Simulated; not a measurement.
Geometry relaxation of MgCdSe$_{2}$ (part 1 of 2)

The run: geometry relaxation of MgCdSe$_{2}$ (P3m1, 4 atoms in the cell). Method and program: DFT, PBE, plane waves, PAW, no spin polarisation.

The structure was made by a generator, so it may or may not be a known phase. Figures and captions count atoms from 1; the log counts them from 0 in places.

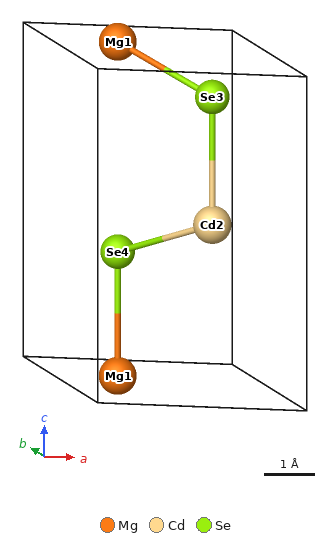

Figure 1. The starting structure (ball-and-stick view of the cell of the calculation, seen slightly off an axis; atoms are numbered from 1 in the order of the input). Near neighbours in the crystal (not all of them lie inside the picture): Mg has 4 Se at 2.61 Å; Cd has 4 Se at 2.67 to 2.68 Å; Se has 1 Cd at 2.68 Å and 3 Mg at 2.61 Å; Se has 3 Cd at 2.67 Å and 1 Mg at 2.61 Å.

**Input file**
```yaml
crystal:
  lattice:
    - [4.3210988591, 0.0, 0.0]
    - [-2.1605494295, 3.7421813843, 0.0]
    - [0.0, 0.0, 7.0089231276]
  atoms:
    - { symbol: Mg, position: [0.3333333333, 0.6666666667, 0.996094527] }
    - { symbol: Cd, position: [0.6666666667, 0.3333333333, 0.5026279382] }
    - { symbol: Se, position: [0.6666666667, 0.3333333333, 0.8851855512] }
    - { symbol: Se, position: [0.3333333333, 0.6666666667, 0.3678120035] }
basis:
  ecutwfc: 420
kpoints:
  mp_grid: { grid: [3, 3, 2] }
hamiltonian:
  xc: pbe
scf:
  occupations: { method: fixed }
output:
  forces: true
  eigenvalues: true
  stress: true
relax:
  adjacent_minimum: "off"
  f_tol: 0.001
  max_steps: 60
  cell: { stress_tol: 0.01 }
  max_displacement: 0.5
```

Machine: 1 thread of AMD EPYC (Zen 3), 32 GiB of memory available, shared host.

Command:
```bash
dft run input.yaml --threads 1 --pin off --max-ram 2560MiB --backend cpu --events-out ev --progress --plain --runs-dir out
```

**Log**
```
The last accepted step is kept in [file] (removed where the run ends without a failure and the disk answers)
Engine: dft, x86_64-unknown-linux-gnu
Pseudopotentials: kind: paw
Pseudopotential: Mg, paw, valence charge 10, recommended cutoff 420 eV (normal), Mg.paw
Pseudopotential: Cd, paw, valence charge 20, recommended cutoff 420 eV (normal), Cd.paw
Pseudopotential: Se, paw, valence charge 16, recommended cutoff 420 eV (normal), Se.paw
Functional definition: PBE
  parameter kappa = 0.804
  parameter beta = 0.06672455060314922
  exchange = pbe_x(kappa = kappa, mu = beta*pi^2/3)
  correlation = pbe_c(beta = beta)
Crystal: 4 atoms, lattice volume = 113.337 Å³
Basis set: ecut = 420 eV, 2225 PW (Γ), exchange–correlation on 60×60×96 points (8 copies of the dense FFT grid, shifted against one another)
Bands: 38, of which v1, the nominal top of the filled ones, is band 31 counted from 1 (30 counted from 0)
Symmetry: 6 space group operations
Space group: P3m1 (ITA 156), of the structure as read, at distance tolerance 4.8e-5 Å
k-points: 6 of 18 (time reversal used)
Non-local potential: Mg, projectors of the file, l = 0: 3, l = 1: 2, l = 2: 1
Non-local potential: Cd, projectors of the file, l = 0: 3, l = 1: 2, l = 2: 2, l = 3: 1
Non-local potential: Se, projectors of the file, l = 0: 2, l = 1: 2, l = 2: 3, l = 3: 1
PAW form: soft (Blöchl's): semilocal exchange-correlation on the pseudo side does not see the compensation charge
PAW one-centre angular grid: Mg, 110 points (default); XC on 64 Gauss nodes
PAW one-centre angular grid: Cd, 590 points (default); XC on 64 Gauss nodes
PAW one-centre angular grid: Se, 590 points (default); XC on 64 Gauss nodes
Initial density: superposition of atomic densities (neutral atoms: chi_scale 0, normalization atom), corrected by the library's trained network
Initial wavefunctions: pseudopotential atomic-orbital guess
Functional: x = pbe(κ = 0.804, μ = 0.2195149727645171), c = pbe(β = 0.06672455060314922)
SCF iter   1: F=—  HF=-21120.023529 eV  |F-HF|=—  |Δ(HF+E_count)|=         —  Δρ=9.66e-4  dr2=1.98e-3  ethr=1.77e-3  ⟨swp⟩=4.7  Hψ=726  notcnv=0  defer=29
preconditioner: auto → Resta (q_TF=auto, 2.467 Å⁻¹)  ε∞=3.5  [insulator: Δε(μ)=1.273 eV  Ē_g=11.249 eV  n_scr=34 (ndim 8)  ℏωp=17.8 eV  f_vac=0.178  ε∞_Penn≈3.5]
SCF iter   2: F=—  HF=-21120.024183 eV  |F-HF|=—  |Δ(HF+E_count)|=   6.53e-4  Δρ=5.08e-4  dr2=5.37e-4  ethr=3.20e-6  ⟨swp⟩=2.0  Hψ=370  notcnv=0  defer=30
SCF iter   3: F=—  HF=-21120.024198 eV  |F-HF|=—  |Δ(HF+E_count)|=   1.52e-5  Δρ=1.73e-4  dr2=7.72e-5  ethr=8.66e-7  ⟨swp⟩=2.2  Hψ=330  notcnv=0  defer=30
SCF iter   4: F=—  HF=-21120.024189 eV  |F-HF|=—  |Δ(HF+E_count)|=   9.26e-6  Δρ=6.63e-5  dr2=9.85e-6  ethr=1.25e-7  ⟨swp⟩=2.2  Hψ=352  notcnv=0  defer=26
SCF iter   5: F=—  HF=-21120.024198 eV  |F-HF|=—  |Δ(HF+E_count)|=   9.24e-6  Δρ=2.53e-5  dr2=1.41e-6  ethr=1.59e-8  ⟨swp⟩=2.0  Hψ=373  notcnv=0  defer=28
SCF iter   6: F=—  HF=-21120.024200 eV  |F-HF|=—  |Δ(HF+E_count)|=   2.15e-6  Δρ=8.67e-6  dr2=1.42e-7  ethr=2.28e-9  ⟨swp⟩=2.0  Hψ=373  notcnv=0  defer=29
SCF iter   7: F=-21120.024200 eV  HF=-21120.024200 eV  |F-HF|=2.57e-8  |Δ(HF+E_count)|=   3.13e-7  Δρ=3.03e-6  dr2=1.47e-8  ethr=1.61e-10  ⟨swp⟩=10.0  Hψ=1158  notcnv=0
SCF 1 converged in 7 iterations: F = -21120.024200 eV  dr2 = 1.47e-8
  greatest PAW one-centre occupation: 1.000 electrons in one spin orbital (limit 2), on the Cd atom at site 1 (counted from 0), in its partial waves of l = 0
relax step   1: F+E_penalty+E_count = -21120.02420039 eV  Δ(F+E_penalty+E_count) = +0.000e0 eV  max|allowed force component| = 6.877e-2 eV/Å  Δτ_max = 0.0000 Å  P = +0.281 GPa  Ω = 113.337 Å³  (7 SCF iters, dr2 threshold 1.00e-7 eV, accepted)
Crystal: 4 atoms, lattice volume = 114.197 Å³
Basis set: ecut = 420 eV, 2237 PW (Γ), exchange–correlation on 60×60×96 points (8 copies of the dense FFT grid, shifted against one another)
Initial density: handed on by an earlier stage of this run
Initial wavefunctions: those handed on with the density
iter 1 solved again at ethr=2.35e-6 eV; its pass at ethr=3.10e-3 eV (dr2=1.46e-3 eV) is discarded
SCF iter   1: F=—  HF=-21120.027152 eV  |F-HF|=—  |Δ(HF+E_count)|=         —  Δρ=1.14e-3  dr2=1.46e-3  ethr=2.35e-6  ⟨swp⟩=2.0  Hψ=1049  notcnv=0  defer=29
preconditioner: auto → Resta (q_TF=auto, 2.464 Å⁻¹)  ε∞=3.5  [insulator: Δε(μ)=1.265 eV  Ē_g=11.223 eV  n_scr=34 (ndim 8)  ℏωp=17.7 eV  f_vac=0.183  ε∞_Penn≈3.5]
SCF iter   2: F=—  HF=-21120.026854 eV  |F-HF|=—  |Δ(HF+E_count)|=   2.99e-4  Δρ=5.61e-4  dr2=2.91e-4  ethr=2.35e-6  ⟨swp⟩=2.0  Hψ=265  notcnv=0  defer=30
SCF iter   3: F=—  HF=-21120.026872 eV  |F-HF|=—  |Δ(HF+E_count)|=   1.84e-5  Δρ=1.34e-4  dr2=3.33e-5  ethr=4.69e-7  ⟨swp⟩=2.0  Hψ=355  notcnv=0  defer=30
SCF iter   4: F=—  HF=-21120.026881 eV  |F-HF|=—  |Δ(HF+E_count)|=   9.48e-6  Δρ=4.13e-5  dr2=2.80e-6  ethr=5.37e-8  ⟨swp⟩=2.0  Hψ=285  notcnv=0  defer=30
SCF iter   5: F=—  HF=-21120.026882 eV  |F-HF|=—  |Δ(HF+E_count)|=   6.54e-7  Δρ=1.69e-5  dr2=4.57e-7  ethr=6.45e-10  ⟨swp⟩=10.0  Hψ=1199  notcnv=0
SCF iter   6: F=-21120.026883 eV  HF=-21120.026882 eV  |F-HF|=6.48e-8  |Δ(HF+E_count)|=   3.27e-7  Δρ=6.11e-6  dr2=5.72e-8  ethr=6.45e-10  ⟨swp⟩=5.0  Hψ=897  notcnv=0
SCF 2 converged in 6 iterations: F = -21120.026883 eV  dr2 = 5.72e-8
relax step   2: F+E_penalty+E_count = -21120.02688251 eV  Δ(F+E_penalty+E_count) = -2.682e-3 eV  max|allowed force component| = 3.345e-2 eV/Å  Δτ_max = 0.0157 Å  P = -0.103 GPa  Ω = 114.197 Å³  energy of the carried Pulay correction = -1.070e-4 eV  (6 SCF iters, dr2 threshold 4.00e-7 eV, accepted)
Crystal: 4 atoms, lattice volume = 114.054 Å³
Basis set: ecut = 420 eV, 2261 PW (Γ), exchange–correlation on 60×60×96 points (8 copies of the dense FFT grid, shifted against one another)
iter 1 solved again at ethr=7.97e-7 eV; its pass at ethr=3.10e-3 eV (dr2=4.94e-4 eV) is discarded
SCF iter   1: F=—  HF=-21120.027358 eV  |F-HF|=—  |Δ(HF+E_count)|=         —  Δρ=6.47e-4  dr2=5.49e-4  ethr=7.97e-7  ⟨swp⟩=2.2  Hψ=896  notcnv=0  defer=30
preconditioner: auto → Resta (q_TF=auto, 2.465 Å⁻¹)  ε∞=3.5  [insulator: Δε(μ)=1.272 eV  Ē_g=11.225 eV  n_scr=34 (ndim 8)  ℏωp=17.7 eV  f_vac=0.182  ε∞_Penn≈3.5]
SCF iter   2: F=—  HF=-21120.027222 eV  |F-HF|=—  |Δ(HF+E_count)|=   1.36e-4  Δρ=2.61e-4  dr2=5.53e-5  ethr=7.97e-7  ⟨swp⟩=2.0  Hψ=291  notcnv=0  defer=30
SCF iter   3: F=—  HF=-21120.027222 eV  |F-HF|=—  |Δ(HF+E_count)|=   5.69e-7  Δρ=7.11e-5  dr2=5.83e-6  ethr=8.91e-8  ⟨swp⟩=2.0  Hψ=350  notcnv=0  defer=14
SCF iter   4: F=—  HF=-21120.027223 eV  |F-HF|=—  |Δ(HF+E_count)|=   9.89e-7  Δρ=2.05e-5  dr2=5.56e-7  ethr=9.40e-9  ⟨swp⟩=2.0  Hψ=360  notcnv=0  defer=17
SCF iter   5: F=—  HF=-21120.027223 eV  |F-HF|=—  |Δ(HF+E_count)|=   6.56e-8  Δρ=6.83e-6  dr2=7.94e-8  ethr=1.26e-10  ⟨swp⟩=9.7  Hψ=1130  notcnv=0
SCF iter   6: F=-21120.027223 eV  HF=-21120.027223 eV  |F-HF|=3.38e-9  |Δ(HF+E_count)|=   3.94e-8  Δρ=2.38e-6  dr2=1.01e-8  ethr=1.26e-10  ⟨swp⟩=4.7  Hψ=831  notcnv=0
SCF 3 converged in 6 iterations: F = -21120.027223 eV  dr2 = 1.01e-8
relax step   3: F+E_penalty+E_count = -21120.02722321 eV  Δ(F+E_penalty+E_count) = -3.407e-4 eV  max|allowed force component| = 1.087e-2 eV/Å  Δτ_max = 0.0077 Å  P = -0.031 GPa  Ω = 114.054 Å³  energy of the carried Pulay correction = -8.927e-5 eV  (6 SCF iters, dr2 threshold 7.82e-8 eV, accepted)
Crystal: 4 atoms, lattice volume = 113.954 Å³
iter 1 solved again at ethr=3.56e-8 eV; its pass at ethr=3.10e-3 eV (dr2=2.21e-5 eV) is discarded
SCF iter   1: F=—  HF=-21120.027245 eV  |F-HF|=—  |Δ(HF+E_count)|=         —  Δρ=1.32e-4  dr2=2.10e-5  ethr=3.56e-8  ⟨swp⟩=2.0  Hψ=887  notcnv=0  defer=28
preconditioner: auto → Resta (q_TF=auto, 2.465 Å⁻¹)  ε∞=3.5  [insulator: Δε(μ)=1.274 eV  Ē_g=11.230 eV  n_scr=34 (ndim 8)  ℏωp=17.7 eV  f_vac=0.181  ε∞_Penn≈3.5]
SCF iter   2: F=—  HF=-21120.027239 eV  |F-HF|=—  |Δ(HF+E_count)|=   6.22e-6  Δρ=5.90e-5  dr2=2.61e-6  ethr=3.38e-8  ⟨swp⟩=2.2  Hψ=280  notcnv=0  defer=12
SCF iter   3: F=—  HF=-21120.027263 eV  |F-HF|=—  |Δ(HF+E_count)|=   2.44e-5  Δρ=1.58e-5  dr2=3.01e-7  ethr=4.21e-9  ⟨swp⟩=2.8  Hψ=379  notcnv=0  defer=12
SCF iter   4: F=—  HF=-21120.027264 eV  |F-HF|=—  |Δ(HF+E_count)|=   9.74e-8  Δρ=5.60e-6  dr2=3.89e-8  ethr=4.85e-10  ⟨swp⟩=2.0  Hψ=312  notcnv=0  defer=12
SCF iter   5: F=-21120.027264 eV  HF=-21120.027264 eV  |F-HF|=4.30e-9  |Δ(HF+E_count)|=   1.28e-9  Δρ=1.73e-6  dr2=5.74e-9  ethr=1.19e-11  ⟨swp⟩=8.2  Hψ=1068  notcnv=0
SCF 4 converged in 5 iterations: F = -21120.027264 eV  dr2 = 5.74e-9
relax step   4: F+E_penalty+E_count = -21120.02726352 eV  Δ(F+E_penalty+E_count) = -4.031e-5 eV  max|allowed force component| = 1.350e-3 eV/Å  Δτ_max = 0.0015 Å  P = +0.003 GPa  Ω = 113.954 Å³  energy of the carried Pulay correction = -7.688e-5 eV  (5 SCF iters, dr2 threshold 7.38e-9 eV, accepted)
Crystal: 4 atoms, lattice volume = 113.959 Å³
iter 1 solved again at ethr=2.23e-10 eV; its pass at ethr=3.10e-3 eV (dr2=1.38e-7 eV) is discarded
SCF iter   1: F=—  HF=-21120.027267 eV  |F-HF|=—  |Δ(HF+E_count)|=         —  Δρ=1.16e-5  dr2=1.34e-7  ethr=2.23e-10  ⟨swp⟩=2.0  Hψ=882  notcnv=0  defer=1
SCF iter   2: F=—  HF=-21120.027263 eV  |F-HF|=—  |Δ(HF+E_count)|=   4.26e-6  Δρ=5.96e-6  dr2=2.68e-8  ethr=2.15e-10  ⟨swp⟩=2.0  Hψ=396  notcnv=0  defer=1
SCF iter   3: F=—  HF=-21120.027263 eV  |F-HF|=—  |Δ(HF+E_count)|=   5.31e-9  Δρ=1.31e-6  dr2=2.72e-9  ethr=4.32e-11  ⟨swp⟩=2.0  Hψ=312  notcnv=0  defer=1
SCF iter   4: F=—  HF=-21120.027263 eV  |F-HF|=—  |Δ(HF+E_count)|=   1.70e-9  Δρ=4.63e-7  dr2=4.18e-10  ethr=4.38e-12  ⟨swp⟩=2.0  Hψ=312  notcnv=0  defer=1
SCF iter   5: F=-21120.027263 eV  HF=-21120.027263 eV  |F-HF|=2.18e-11  |Δ(HF+E_count)|=  1.82e-10  Δρ=1.91e-7  dr2=5.89e-11  ethr=1.00e-12  ⟨swp⟩=6.3  Hψ=1017  notcnv=0
SCF 5 converged in 5 iterations: F = -21120.027263 eV  dr2 = 5.89e-11
relax step   5: F+E_penalty+E_count = -21120.02726315 eV  Δ(F+E_penalty+E_count) = +3.765e-7 eV  max|allowed force component| = 3.949e-4 eV/Å  Δτ_max = 0.0002 Å  P = +0.000 GPa  Ω = 113.959 Å³  energy of the carried Pulay correction = -7.753e-5 eV  (5 SCF iters, dr2 threshold 1.14e-10 eV, accepted)
Initial wavefunctions: pseudopotential atomic-orbital guess (no wavefunctions were taken with the density)
iter 1 solved again at ethr=7.94e-8 eV; its pass at ethr=3.10e-3 eV (dr2=4.92e-5 eV) is discarded
SCF iter   1: F=—  HF=-21120.022552 eV  |F-HF|=—  |Δ(HF+E_count)|=         —  Δρ=3.09e-4  dr2=3.07e-6  ethr=7.94e-8  ⟨swp⟩=3.2  Hψ=1272  notcnv=0  defer=30
preconditioner: auto → Resta (q_TF=auto, 2.465 Å⁻¹)  ε∞=3.5  [insulator: Δε(μ)=1.276 eV  Ē_g=11.232 eV  n_scr=34 (ndim 8)  ℏωp=17.7 eV  f_vac=0.181  ε∞_Penn≈3.5]
SCF iter   2: F=—  HF=-21120.026038 eV  |F-HF|=—  |Δ(HF+E_count)|=   3.49e-3  Δρ=1.56e-4  dr2=6.16e-7  ethr=4.96e-9  ⟨swp⟩=2.2  Hψ=322  notcnv=0  defer=29
SCF iter   3: F=—  HF=-21120.027288 eV  |F-HF|=—  |Δ(HF+E_count)|=   1.25e-3  Δρ=3.06e-5  dr2=4.62e-8  ethr=9.94e-10  ⟨swp⟩=2.3  Hψ=300  notcnv=0  defer=29
SCF iter   4: F=—  HF=-21120.027336 eV  |F-HF|=—  |Δ(HF+E_count)|=   4.84e-5  Δρ=4.24e-6  dr2=8.70e-9  ethr=7.44e-11  ⟨swp⟩=2.0  Hψ=372  notcnv=0  defer=29
SCF iter   5: F=—  HF=-21120.027337 eV  |F-HF|=—  |Δ(HF+E_count)|=   8.12e-7  Δρ=9.61e-7  dr2=2.23e-9  ethr=1.40e-11  ⟨swp⟩=2.3  Hψ=364  notcnv=0  defer=29
SCF iter   6: F=—  HF=-21120.027337 eV  |F-HF|=—  |Δ(HF+E_count)|=   1.42e-8  Δρ=3.07e-7  dr2=1.82e-10  ethr=3.59e-12  ⟨swp⟩=2.0  Hψ=290  notcnv=0  defer=29
SCF iter   7: F=—  HF=-21120.027337 eV  |F-HF|=—  |Δ(HF+E_count)|=  3.09e-10  Δρ=1.33e-7  dr2=2.28e-11  ethr=1.00e-12  ⟨swp⟩=2.0  Hψ=257  notcnv=0  defer=29
SCF iter   8: F=-21120.027337 eV  HF=-21120.027337 eV  |F-HF|=3.64e-12  |Δ(HF+E_count)|=  6.18e-11  Δρ=2.09e-8  dr2=6.87e-13  ethr=1.00e-12  ⟨swp⟩=10.2  Hψ=1296  notcnv=0
SCF 6 converged in 8 iterations: F = -21120.027337 eV  dr2 = 6.87e-13
relax step   6: F+E_penalty+E_count = -21120.02733688 eV  Δ(F+E_penalty+E_count) = -7.373e-5 eV  max|allowed force component| = 4.092e-4 eV/Å  Δτ_max = 0.0000 Å  P = -0.000 GPa  Ω = 113.959 Å³  stress off target by 1.43e-3 GPa  SCF on the basis re-selected at this cell (its energy is not comparable with the rows above)  (8 SCF iters)
```

Run time: the run behind this (4 atoms in its input) took 21 s (wall time) on one thread of AMD EPYC 7R43 (Zen 3). The machine was shared, so the time is rough. The program was a development build.
